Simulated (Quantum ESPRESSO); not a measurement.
# AlN (F-43m): interpolated phonons against the q mesh, part 2 of 4

How many wavevectors do the phonons of AlN (F-43m) need?

Quantum ESPRESSO 7.5; DFT LDA, scalar-relativistic, plane waves, PseudoDojo norm-conserving pseudopotentials.

So far. Step 2 (A probe with smearing): A gap of 3.3 eV opens on this mesh, so the crystal is taken as an insulator; the start stands at -4.8 GPa. Step 4 (Ground state): The cell stands at 0.012 GPa, close enough for phonons. The relaxed cell has a = 4.333 Å (conventional setting).

**5. Linear response on the mesh**

Linear response treats each wavevector in the unit cell, with no supercell; the 4×4×4 mesh fixes the range of the force constants to be had.

ph.in reads:

```
phonons
 &inputph
    prefix='x',
    outdir='./tmp',
    fildyn='x.dyn',
    tr2_ph=1.0d-18,
    epsil=.true.,
    ldisp=.true.,
    nq1=4,
    nq2=4,
    nq3=4,
 /
```

Launch:

```sh
> OMP_NUM_THREADS=1 mpirun -n 4 ph.x -nk 4 -in ph.in > ph.out
```

Numbers of over 12 decimals in the logs are rounded to 6 here.

What it wrote:

```text
[banners, grids, parts of the stress and lines that vanish by symmetry left out]
[banner, memory and clock lines left out]
Program PHONON v.7.5

[...]
Exchange-correlation= PW
                           (   1   4   0   0   0   0   0)
[...]
(   8 q-points):
[...]
kinetic-energy cut-off    =      84.0000  Ry
     charge density cut-off    =     336.0000  Ry
     convergence threshold     =      1.0E-18
[...]
Exchange-correlation= PW
                           (   1   4   0   0   0   0   0)
[...]
q = (   0.0000000   0.0000000   0.0000000 )
     25 Sym.Ops. (with q -> -q+G )
     G cutoff =  285.3154  (  14211 G-vectors)     FFT grid: ( 36, 36, 36)
     number of k points=    29
[...]
Mode symmetry, T_d (-43m)  point group:
[...]
Dielectric constant
[...]
End of electric fields calculation
          Dielectric constant in cartesian axis
          (       4.500014813      -0.000000000       0.000000000 )
          (      -0.000000000       4.500014813       0.000000000 )
          (       0.000000000       0.000000000       4.500014813 )
          Effective charges (d Force / dE) in cartesian axis without acoustic sum rule applied (asr)
           atom    1  Al    Mean Z*:        2.52838
      Ex  (        2.52838       -0.00000        0.00000 )
      Ey  (        0.00000        2.52838        0.00000 )
      Ez  (        0.00000       -0.00000        2.52838 )
           atom    2  N     Mean Z*:       -2.53146
      Ex  (       -2.53146        0.00000        0.00000 )
      Ey  (        0.00000       -2.53146        0.00000 )
      Ez  (        0.00000        0.00000       -2.53146 )
          Effective charges Sum: Mean:       -0.00308
[...]
Effective charges (d Force / dE) in cartesian axis with asr applied:
           atom    1  Al    Mean Z*:        2.52992
[...]
atom    2  N     Mean Z*:       -2.52992
[...]
Representation #   1 modes #   1   2   3
[...]
End of self-consistent calculation
     Convergence has been achieved
     Representation #   2 modes #   4   5   6
[...]
End of self-consistent calculation
     Convergence has been achieved
[...]
Dielectric constant in cartesian axis
          (       4.500014813      -0.000000000       0.000000000 )
          (      -0.000000000       4.500014813       0.000000000 )
          (       0.000000000       0.000000000       4.500014813 )
          Effective charges (d Force / dE) in cartesian axis without acoustic sum rule applied (asr)
           atom    1  Al    Mean Z*:        2.52838
      Ex  (        2.52838       -0.00000        0.00000 )
      Ey  (        0.00000        2.52838        0.00000 )
      Ez  (        0.00000       -0.00000        2.52838 )
           atom    2  N     Mean Z*:       -2.53146
      Ex  (       -2.53146        0.00000        0.00000 )
      Ey  (        0.00000       -2.53146        0.00000 )
      Ez  (        0.00000        0.00000       -2.53146 )
          Effective charges Sum: Mean:       -0.00308
[...]
Effective charges (d Force / dE) in cartesian axis with asr applied:
           atom    1  Al    Mean Z*:        2.52992
[...]
atom    2  N     Mean Z*:       -2.52992
[...]
Effective charges (d P / du) in cartesian axis
[...]
q = (    0.000000000   0.000000000   0.000000000 )
[...]
freq (    1) =      -0.057341 [THz] =      -1.912687 [cm-1]
     freq (    2) =      -0.057341 [THz] =      -1.912687 [cm-1]
     freq (    3) =      -0.057341 [THz] =      -1.912687 [cm-1]
     freq (    4) =      20.070944 [THz] =     669.494638 [cm-1]
     freq (    5) =      20.070944 [THz] =     669.494638 [cm-1]
     freq (    6) =      20.070944 [THz] =     669.494638 [cm-1]
[...]
Mode symmetry, T_d (-43m)  point group:
     freq (   1-   3) =         -1.9  [cm-1]   --> T_2  G_15 P_4   I+R
     freq (   4-   6) =        669.5  [cm-1]   --> T_2  G_15 P_4   I+R
[...]
Mode symmetry, C_3v (3m)   point group:
[...]
Representation #   1 mode #   1
[...]
End of self-consistent calculation
     Convergence has been achieved
     Representation #   2 mode #   2
[...]
End of self-consistent calculation
     Convergence has been achieved
     Representation #   3 modes #   3   4
[...]
Convergence has been achieved
     Representation #   4 modes #   5   6
[...]
Convergence has been achieved
[...]
q = (   -0.176776695   0.176776695  -0.176776695 )
[...]
freq (    1) =       4.959241 [THz] =     165.422464 [cm-1]
     freq (    2) =       4.959241 [THz] =     165.422464 [cm-1]
     freq (    3) =      11.133174 [THz] =     371.362696 [cm-1]
     freq (    4) =      19.959410 [THz] =     665.774239 [cm-1]
     freq (    5) =      19.959410 [THz] =     665.774239 [cm-1]
     freq (    6) =      25.438421 [THz] =     848.534385 [cm-1]
[...]
Mode symmetry, C_3v (3m)   point group:
     freq (   1-   2) =        165.4  [cm-1]   --> E    L_3
     freq (   3-   3) =        371.4  [cm-1]   --> A_1  L_1
     freq (   4-   5) =        665.8  [cm-1]   --> E    L_3
     freq (   6-   6) =        848.5  [cm-1]   --> A_1  L_1
[...]
Mode symmetry, C_3v (3m)   point group:
[...]
Representation #   1 mode #   1
[...]
Convergence has been achieved
     Representation #   2 mode #   2
[...]
Convergence has been achieved
     Representation #   3 modes #   3   4
[...]
Convergence has been achieved
     Representation #   4 modes #   5   6
[...]
Convergence has been achieved
[...]
q = (    0.353553391  -0.353553391   0.353553391 )
[...]
freq (    1) =       6.851553 [THz] =     228.543203 [cm-1]
     freq (    2) =       6.851553 [THz] =     228.543203 [cm-1]
[...]
Mode symmetry, C_3v (3m)   point group:
     freq (   1-   2) =        228.5  [cm-1]   --> E    L_3
     freq (   3-   3) =        584.8  [cm-1]   --> A_1  L_1
     freq (   4-   5) =        660.6  [cm-1]   --> E    L_3
     freq (   6-   6) =        739.4  [cm-1]   --> A_1  L_1
[...]
Mode symmetry, C_2v (mm2)  point group:
[...]
Convergence has been achieved
[...]
Convergence has been achieved
[...]
Convergence has been achieved
[...]
Convergence has been achieved
[...]
q = (    0.000000000   0.353553391   0.000000000 )
[...]
Mode symmetry, C_2v (mm2)  point group:
     freq (   1-   1) =        249.7  [cm-1]   --> B_1  D_3  S_3
     freq (   2-   2) =        249.7  [cm-1]   --> B_2  D_4  S_4
     freq (   3-   3) =        352.2  [cm-1]   --> A_1  D_1  S_1
     freq (   4-   4) =        674.5  [cm-1]   --> B_1  D_3  S_3
     freq (   5-   5) =        674.5  [cm-1]   --> B_2  D_4  S_4
     freq (   6-   6) =        849.8  [cm-1]   --> A_1  D_1  S_1
[...]
Mode symmetry, C_s (m)     point group:
[...]
q = (    0.530330086  -0.176776695   0.530330086 )
[...]
Mode symmetry, C_s (m)     point group:
     freq (   1-   1) =        297.2  [cm-1]   --> A''
     freq (   2-   2) =        367.2  [cm-1]   --> A'
     freq (   3-   3) =        512.8  [cm-1]   --> A'
     freq (   4-   4) =        668.0  [cm-1]   --> A''
     freq (   5-   5) =        687.7  [cm-1]   --> A'
     freq (   6-   6) =        750.3  [cm-1]   --> A'
[...]
Mode symmetry, C_s (m)     point group:
[...]
q = (    0.353553391   0.000000000   0.353553391 )
[...]
Mode symmetry, C_s (m)     point group:
     freq (   1-   1) =        242.2  [cm-1]   --> A''
     freq (   2-   2) =        366.0  [cm-1]   --> A'
     freq (   3-   3) =        461.0  [cm-1]   --> A'
     freq (   4-   4) =        658.6  [cm-1]   --> A''
     freq (   5-   5) =        694.3  [cm-1]   --> A'
     freq (   6-   6) =        775.9  [cm-1]   --> A'
[...]
Mode symmetry, D_2d (-42m) point group:
[...]
Representation #   3 modes #   3   4
[...]
Convergence has been achieved
     Representation #   4 modes #   5   6
[...]
Convergence has been achieved
[...]
q = (    0.000000000  -0.707106781   0.000000000 )
[...]
freq (    5) =      20.239889 [THz] =     675.130043 [cm-1]
     freq (    6) =      21.672703 [THz] =     722.923573 [cm-1]
[...]
Mode symmetry, D_2d (-42m) point group:
     freq (   1-   2) =        341.0  [cm-1]   --> E    X_5  W_3
     freq (   3-   3) =        591.8  [cm-1]   --> B_2  X_3  W_2
     freq (   4-   5) =        675.1  [cm-1]   --> E    X_5  W_3
     freq (   6-   6) =        722.9  [cm-1]   --> A_1  X_1  W_1
[...]
Mode symmetry, S_4 (-4)    point group:
[...]
Convergence has been achieved
[...]
Convergence has been achieved
[...]
Convergence has been achieved
[...]
Convergence has been achieved
     Representation #   5 mode #   5
[...]
End of self-consistent calculation
     Convergence has been achieved
     Representation #   6 mode #   6
[...]
End of self-consistent calculation
     Convergence has been achieved
[...]
q = (   -0.353553391  -0.707106781   0.000000000 )
[...]
freq (    1) =      11.285736 [THz] =     376.451623 [cm-1]
     freq (    2) =      12.666795 [THz] =     422.518794 [cm-1]
     freq (    3) =      15.367545 [THz] =     512.606128 [cm-1]
     freq (    4) =      19.903673 [THz] =     663.915071 [cm-1]
     freq (    5) =      20.390487 [THz] =     680.153431 [cm-1]
     freq (    6) =      21.955597 [THz] =     732.359878 [cm-1]
[...]
Mode symmetry, S_4 (-4)    point group:
     freq (   1-   1) =        376.5  [cm-1]   --> B    W_3
     freq (   2-   2) =        422.5  [cm-1]   --> E    W_4
     freq (   3-   3) =        512.6  [cm-1]   --> E*   W_2
     freq (   4-   4) =        663.9  [cm-1]   --> A    W_1
     freq (   5-   5) =        680.2  [cm-1]   --> E    W_4
     freq (   6-   6) =        732.4  [cm-1]   --> B    W_3
```

Elapsed: 8.3 min, on 4 MPI ranks of Intel Xeon Platinum 8375C at 2.90GHz (Ice Lake), shared host.

Numbers from this step:

- miss of the charge sum rule: 0.003080 e
- largest acoustic frequency at the zone centre before the sum rule: -1.91 cm⁻¹
- highest optical zone-centre mode (no LO-TO term): 669.5 cm⁻¹
- lowest optical zone-centre mode: 669.5 cm⁻¹
- mean high-frequency dielectric constant: 4.5
- largest Born charge in size (third of the trace): 2.531 e
- lowest mode on the q mesh (acoustic ones at the zone centre apart): 165.4 cm⁻¹

Frequencies (cm⁻¹) at each irreducible wavevector; negative means imaginary. Frequencies by wavevector:

| q (fractions) | star | mode 1 | mode 2 | mode 3 | mode 4 | mode 5 | mode 6 |
| --- | --- | --- | --- | --- | --- | --- | --- |
| 0 0 0 | 1 | -1.91 | -1.91 | -1.91 | 669.5 | 669.5 | 669.5 |
| 0 0 0.25 | 8 | 165.4 | 165.4 | 371.4 | 665.8 | 665.8 | 848.5 |
| 0 0 -0.5 | 4 | 228.5 | 228.5 | 584.8 | 660.6 | 660.6 | 739.4 |
| 0 0.25 0.25 | 6 | 249.7 | 249.7 | 352.2 | 674.5 | 674.5 | 849.8 |
| 0 0.25 -0.5 | 24 | 297.2 | 367.2 | 512.8 | 668 | 687.7 | 750.3 |
| 0 0.25 -0.25 | 12 | 242.2 | 366 | 461 | 658.6 | 694.3 | 775.9 |
| 0 -0.5 -0.5 | 3 | 341 | 341 | 591.8 | 675.1 | 675.1 | 722.9 |
| 0.25 -0.5 -0.25 | 6 | 376.4 | 422.5 | 512.6 | 663.9 | 680.1 | 732.4 |

Born charge (rows field, columns displacement), before the sum rule (e), principal values of the symmetric part by kind of site:

| atom | atoms with these values | low | middle | high | mean |
| --- | --- | --- | --- | --- | --- |
| Al1 | 1 | 2.53 | 2.53 | 2.53 | 2.53 |
| N2 | 1 | -2.53 | -2.53 | -2.53 | -2.53 |

In full for Al1:

```
2.53 0.00 0.00
0.00 2.53 0.00
0.00 0.00 2.53
```

High-frequency dielectric tensor:

```
4.50 0.00 0.00
0.00 4.50 0.00
0.00 0.00 4.50
```

The acoustic modes at Γ come out as far as 1.9 cm⁻¹ from zero, where they should vanish, a small numerical error; the Born charges miss their sum rule by 0.0031 e, which is good.

**6. Force constants in real space**

The dynamical matrices of the mesh are Fourier-transformed to force constants in real space, after the long-range dipole part is taken out.

q2r.in reads:

```
 &input
    fildyn='x.dyn',
    zasr='simple',
    flfrc='x.fc',
 /
```

Launch:

```sh
> q2r.x < q2r.in > q2r.out
```

What it wrote:

```text
[banners, grids, parts of the stress and lines that vanish by symmetry left out]
[banner, memory and clock lines left out]
Program Q2R v.7.5

  reading grid info from file x.dyn0

  reading force constants from file x.dyn1
 macroscopic fields = T
   4.50001  -0.00000   0.00000
  -0.00000   4.50001   0.00000
[...]
na=            1
[...]
na=            2
[...]
0.00000  -2.53146   0.00000
   0.00000   0.00000  -2.53146
  alpha Ewald:   0.849153
  nqs=            1
 q=   0.00000000  0.00000000  0.00000000
  reading force constants from file x.dyn2
  alpha Ewald:   0.849153
  nqs=            8
 q=  -0.17677670  0.17677670 -0.17677670
[...]
reading force constants from file x.dyn7
  alpha Ewald:   0.849153
  nqs=            3
[...]
reading force constants from file x.dyn8
  alpha Ewald:   0.849153
  nqs=            6
[...]
q=  -0.00000000 -0.35355339 -0.70710678
 q=   0.00000000  0.35355339 -0.70710678

      q-space grid ok, #points =   64

      fft-check warning: sum of imaginary terms = 1.105463E-08
```

Elapsed: 0.62 s, on 1 thread.

**7. Interpolated phonon bands**

From the force constants any wavevector is cheap; points of the mesh come back as solved, but for the sum rule and, in polar crystals, the LO-TO term at Γ; the rest is interpolation.

matdyn.in reads:

```
 &input
    asr='simple',
    flfrc='x.fc',
    flfrq='x.freq',
    flvec='x.modes',
    q_in_band_form=.true.,
    q_in_cryst_coord=.true.,
 /
8
  0.0000000   0.0000000   0.0000000  12  ! GAMMA
  0.0000000   0.5000000   0.5000000  12  ! X
  0.0000000   0.6250000   0.3750000   1  ! U
 -0.3750000   0.3750000  -0.0000000  12  ! K
  0.0000000   0.0000000   0.0000000  12  ! GAMMA
  0.0000000   0.5000000  -0.0000000  12  ! L
 -0.2500000   0.5000000   0.2500000  12  ! W
  0.0000000   0.5000000   0.5000000   1  ! X
```

Launch:

```sh
> matdyn.x -in matdyn.in > matdyn.out
```

What it wrote:

```text
[banner, memory and clock lines left out]
Program MATDYN v.7.5

 mass for atomic type   1 not given; uses mass from file x.fc
 mass for atomic type   2 not given; uses mass from file x.fc
```

It took 0.58 s on 1 thread.

Read from the output:

| Quantity | Value |
| --- | --- |
| lowest frequency on the path | 0 cm⁻¹ |

Matdyn.x, sum rule simple. Phonon branches along the path, in cm⁻¹:

| point | branch 1 | branch 2 | branch 3 | branch 4 | branch 5 | branch 6 |
| --- | --- | --- | --- | --- | --- | --- |
| Γ | 0 | 0 | 0 | 670 | 670 | 906 |
| X | 341 | 341 | 592 | 675 | 675 | 723 |
| U | 317 | 423 | 534 | 667 | 676 | 736 |
| jump to K | 317 | 423 | 534 | 667 | 676 | 736 |
| Γ | 0 | 0 | 0 | 670 | 670 | 906 |
| L | 229 | 229 | 585 | 661 | 661 | 739 |
| W | 376 | 422 | 513 | 664 | 680 | 732 |
| X | 341 | 341 | 592 | 675 | 675 | 723 |

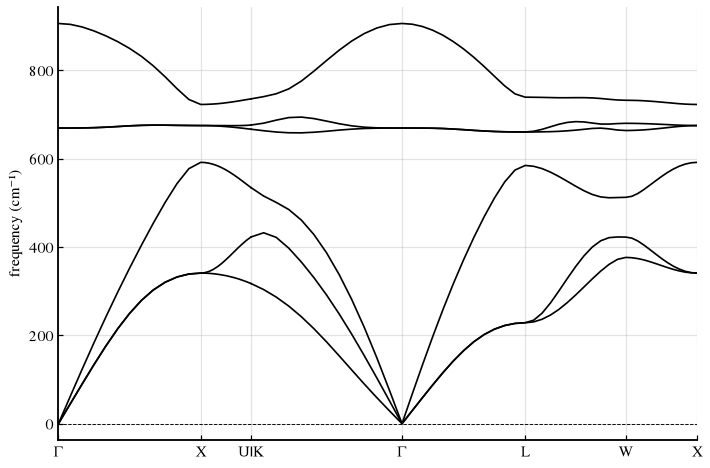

Phonon branches along the path.

All branches are real along the path.

**8. Density of states**

Sums over the zone need many more wavevectors than were solved, so the interpolation is sampled on a dense mesh.

matdyn.in reads:

```
 &input
    asr='simple',
    flfrc='x.fc',
    dos=.true.,
    fldos='x.dos',
    nk1=18,
    nk2=18,
    nk3=18,
    deltaE=1.0,
 /
```

Launch:

```sh
> matdyn.x -in matdyn.in > matdyn.out
```

What it wrote:

```text
[banner, memory and clock lines left out]
Program MATDYN v.7.5

 mass for atomic type   1 not given; uses mass from file x.fc
 mass for atomic type   2 not given; uses mass from file x.fc
```

Wall time 12 s (1 thread).

Read from the output:

```
share of modes beyond 3i cm⁻¹ on the dense interpolated mesh : 0
zero-point energy per atom                                   : 98.67 meV
heat capacity at 300 K                                       : 14.96 J/(mol atoms K)
vibrational entropy at 300 K                                 : 10.05 J/(mol atoms K)
```

The phonon density of states has structure finer than the step of the table below, so its rows give means over 50 cm⁻¹, whole bins alone (the curve runs from 0 to 906 cm⁻¹). Peaks (cm⁻¹: height): total 336.0: 0.0130, 516.0: 0.0141, 672.0: 0.0812, 738.0: 0.0256; Al 336.0: 0.0102, 516.0: 0.0129, 672.0: 0.0207, 738.0: 0.00256; N 672.0: 0.0606, 738.0: 0.0231.

Tetrahedra. Table of phonon density of states by wavenumber; means over each step; values in 1/cm⁻¹/cell:

| wavenumber (cm⁻¹) | total | Al | N |
| --- | --- | --- | --- |
| 50 | 1.6e-4 | 1.0e-4 | 5.5e-5 |
| 100 | 7.5e-4 | 5.0e-4 | 2.5e-4 |
| 150 | 0.00183 | 0.00124 | 5.9e-4 |
| 200 | 0.00408 | 0.00284 | 0.00124 |
| 250 | 0.00886 | 0.00638 | 0.00249 |
| 300 | 0.0109 | 0.00822 | 0.00266 |
| 350 | 0.0103 | 0.00816 | 0.00214 |
| 400 | 0.00709 | 0.00574 | 0.00135 |
| 450 | 0.00298 | 0.00225 | 7.3e-4 |
| 500 | 0.00788 | 0.00686 | 0.00102 |
| 550 | 0.00501 | 0.00465 | 3.6e-4 |
| 600 | 1.8e-4 | 1.7e-4 | 4.9e-6 |
| 650 | 0.0220 | 0.00568 | 0.0163 |
| 700 | 0.0178 | 0.00365 | 0.0141 |
| 750 | 0.0121 | 0.00139 | 0.0107 |
| 800 | 0.00458 | 0.00107 | 0.00351 |
| 850 | 0.00265 | 8.0e-4 | 0.00185 |

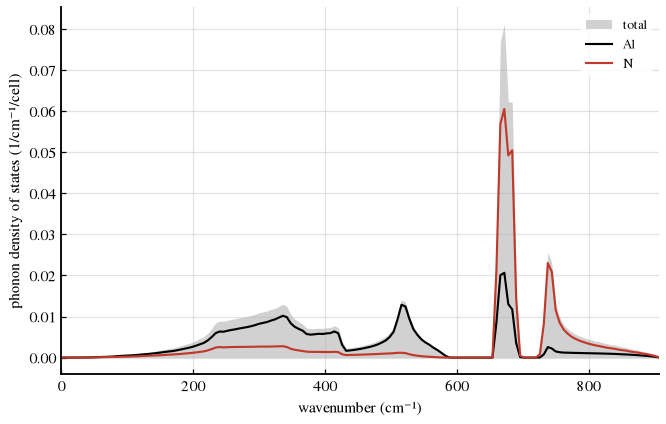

Phonon density of states against wavenumber.

Harmonic thermodynamic functions per atom, summed over the density of states scaled to three modes an atom; melting is ignored. Thermodynamic functions:

| T (K) | F_vib (meV/atom) | S (J/mol-atom/K) | C_V (J/mol-atom/K) |
| --- | --- | --- | --- |
| 0 | 98.67 | 0 | 0 |
| 50 | 98.66 | 0.118 | 0.405 |
| 100 | 98.4 | 1.045 | 2.842 |
| 200 | 95.4 | 5.071 | 9.578 |
| 300 | 87.58 | 10.05 | 14.96 |
| 400 | 74.64 | 14.85 | 18.29 |
| 500 | 56.97 | 19.16 | 20.3 |
| 600 | 35.09 | 22.98 | 21.55 |
| 700 | 9.49 | 26.37 | 22.37 |
| 800 | -19.44 | 29.39 | 22.93 |
| 900 | -51.34 | 32.12 | 23.33 |
| 1000 | -85.93 | 34.59 | 23.62 |

At 300 K the heat capacity has reached 60 % of the Dulong-Petit value.

**9. Modes with the sum rule**

A rigid shift of the crystal must cost nothing, but grids and finite bases break this; the acoustic sum rule is imposed before the matrix is diagonalised again. With Born charges the intensities follow, and the static dielectric tensor.

dynmat.in reads:

```
 &input
    fildyn='x.dyn1',
    asr='simple',
    fileig='dynmat.eig',
    lperm=.true.,
 /
```

Launch:

```sh
> dynmat.x -in dynmat.in > dynmat.out
```

What it wrote:

```text
[banner, memory and clock lines left out]
Program DYNMAT v.7.5

     Reading Dynamical Matrix from file x.dyn1
     ...Force constants read
     ...epsilon and Z* read
     A direction for q was not specified:TO-LO splitting will be absent

     Polarizability (A^3 units)
     multiply by 0.461537 for Clausius-Mossotti correction
         5.664569   -0.000000    0.000000
        -0.000000    5.664569    0.000000
         0.000000    0.000000    5.664569

     IR activities are in (D/A)^2/amu units

# mode   [cm-1]    [THz]      IR
    1      0.00    0.0000    0.0000
    2      0.00    0.0000    0.0000
    3      0.00    0.0000    0.0000
    4    669.50   20.0711   16.0152
    5    669.50   20.0711   16.0152
    6    669.50   20.0711   16.0152

Electronic dielectric permittivity tensor (relative, adimensional)
         4.500015   -0.000000    0.000000
        -0.000000    4.500015    0.000000
         0.000000    0.000000    4.500015

 ... with zone-center polar mode contributions
         8.246959    0.000000    0.000000
         0.000000    8.246959    0.000000
         0.000000    0.000000    8.246959
```

Wall time 0.56 s (1 thread).

Numbers from this step:

```
mean static dielectric constant : 8.247
```

Unit eigenvectors of the mass-weighted matrix after the sum rule; no LO-TO term. Modes at Γ, with each element's share of the kinetic energy:

| mode | frequency (cm⁻¹) | symmetry | Al % | N % |
| --- | --- | --- | --- | --- |
| 1 | 0.0 | acoustic | 66 | 34 |
| 2 | 0.0 | acoustic | 66 | 34 |
| 3 | 0.0 | acoustic | 66 | 34 |
| 4 | 669.5 | T2 | 34 | 66 |
| 5 | 669.5 | T2 | 34 | 66 |
| 6 | 669.5 | T2 | 34 | 66 |

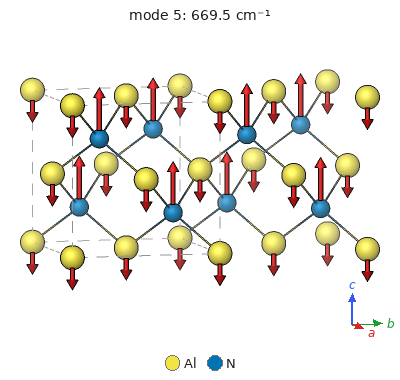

Displacement patterns of mode 5 at Γ; arrows are exaggerated. Bonds to atoms that aren't drawn are left out. 1×2×1 conventional cells are drawn. Some periodic images of atoms are drawn too.

Degenerate modes summed, no LO-TO term. Lines of the infrared spectrum (strongest = 100):

| position (cm⁻¹) | lines merged | label | IR intensity, relative |
| --- | --- | --- | --- |
| 670 | 3 | T2 | 100 |

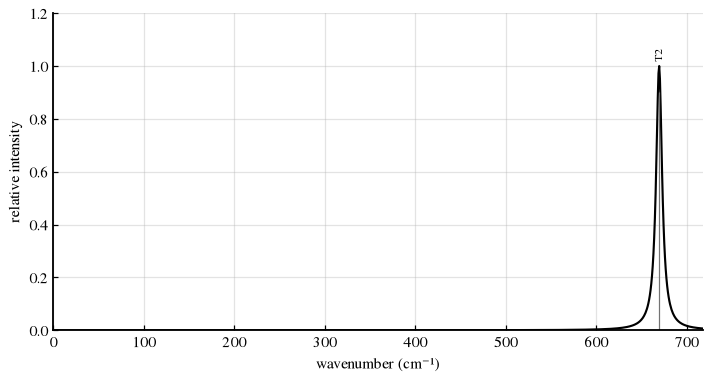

The infrared spectrum, broadened with Lorentzians of width 8 cm⁻¹; bars mark the lines.

Static dielectric tensor (ions relaxed, fixed cell):

```
8.25 0.00 0.00
0.00 8.25 0.00
0.00 0.00 8.25
```

The rule moves no optical mode by more than 0.1 cm⁻¹.

(Continued in part 3 of 4.)

[Host names and launcher messages were left out of these logs when they were recorded.]

[Logs are printed without paths, hosts, clocks, repeated set-up lines and the standing remarks that a program may print on its own settings, such as how far it seeks lower states.]

[Hosts, paths, dates, database ids (printed as entryN), source tags and the programs' standing remarks are cut or masked in the printed files.]
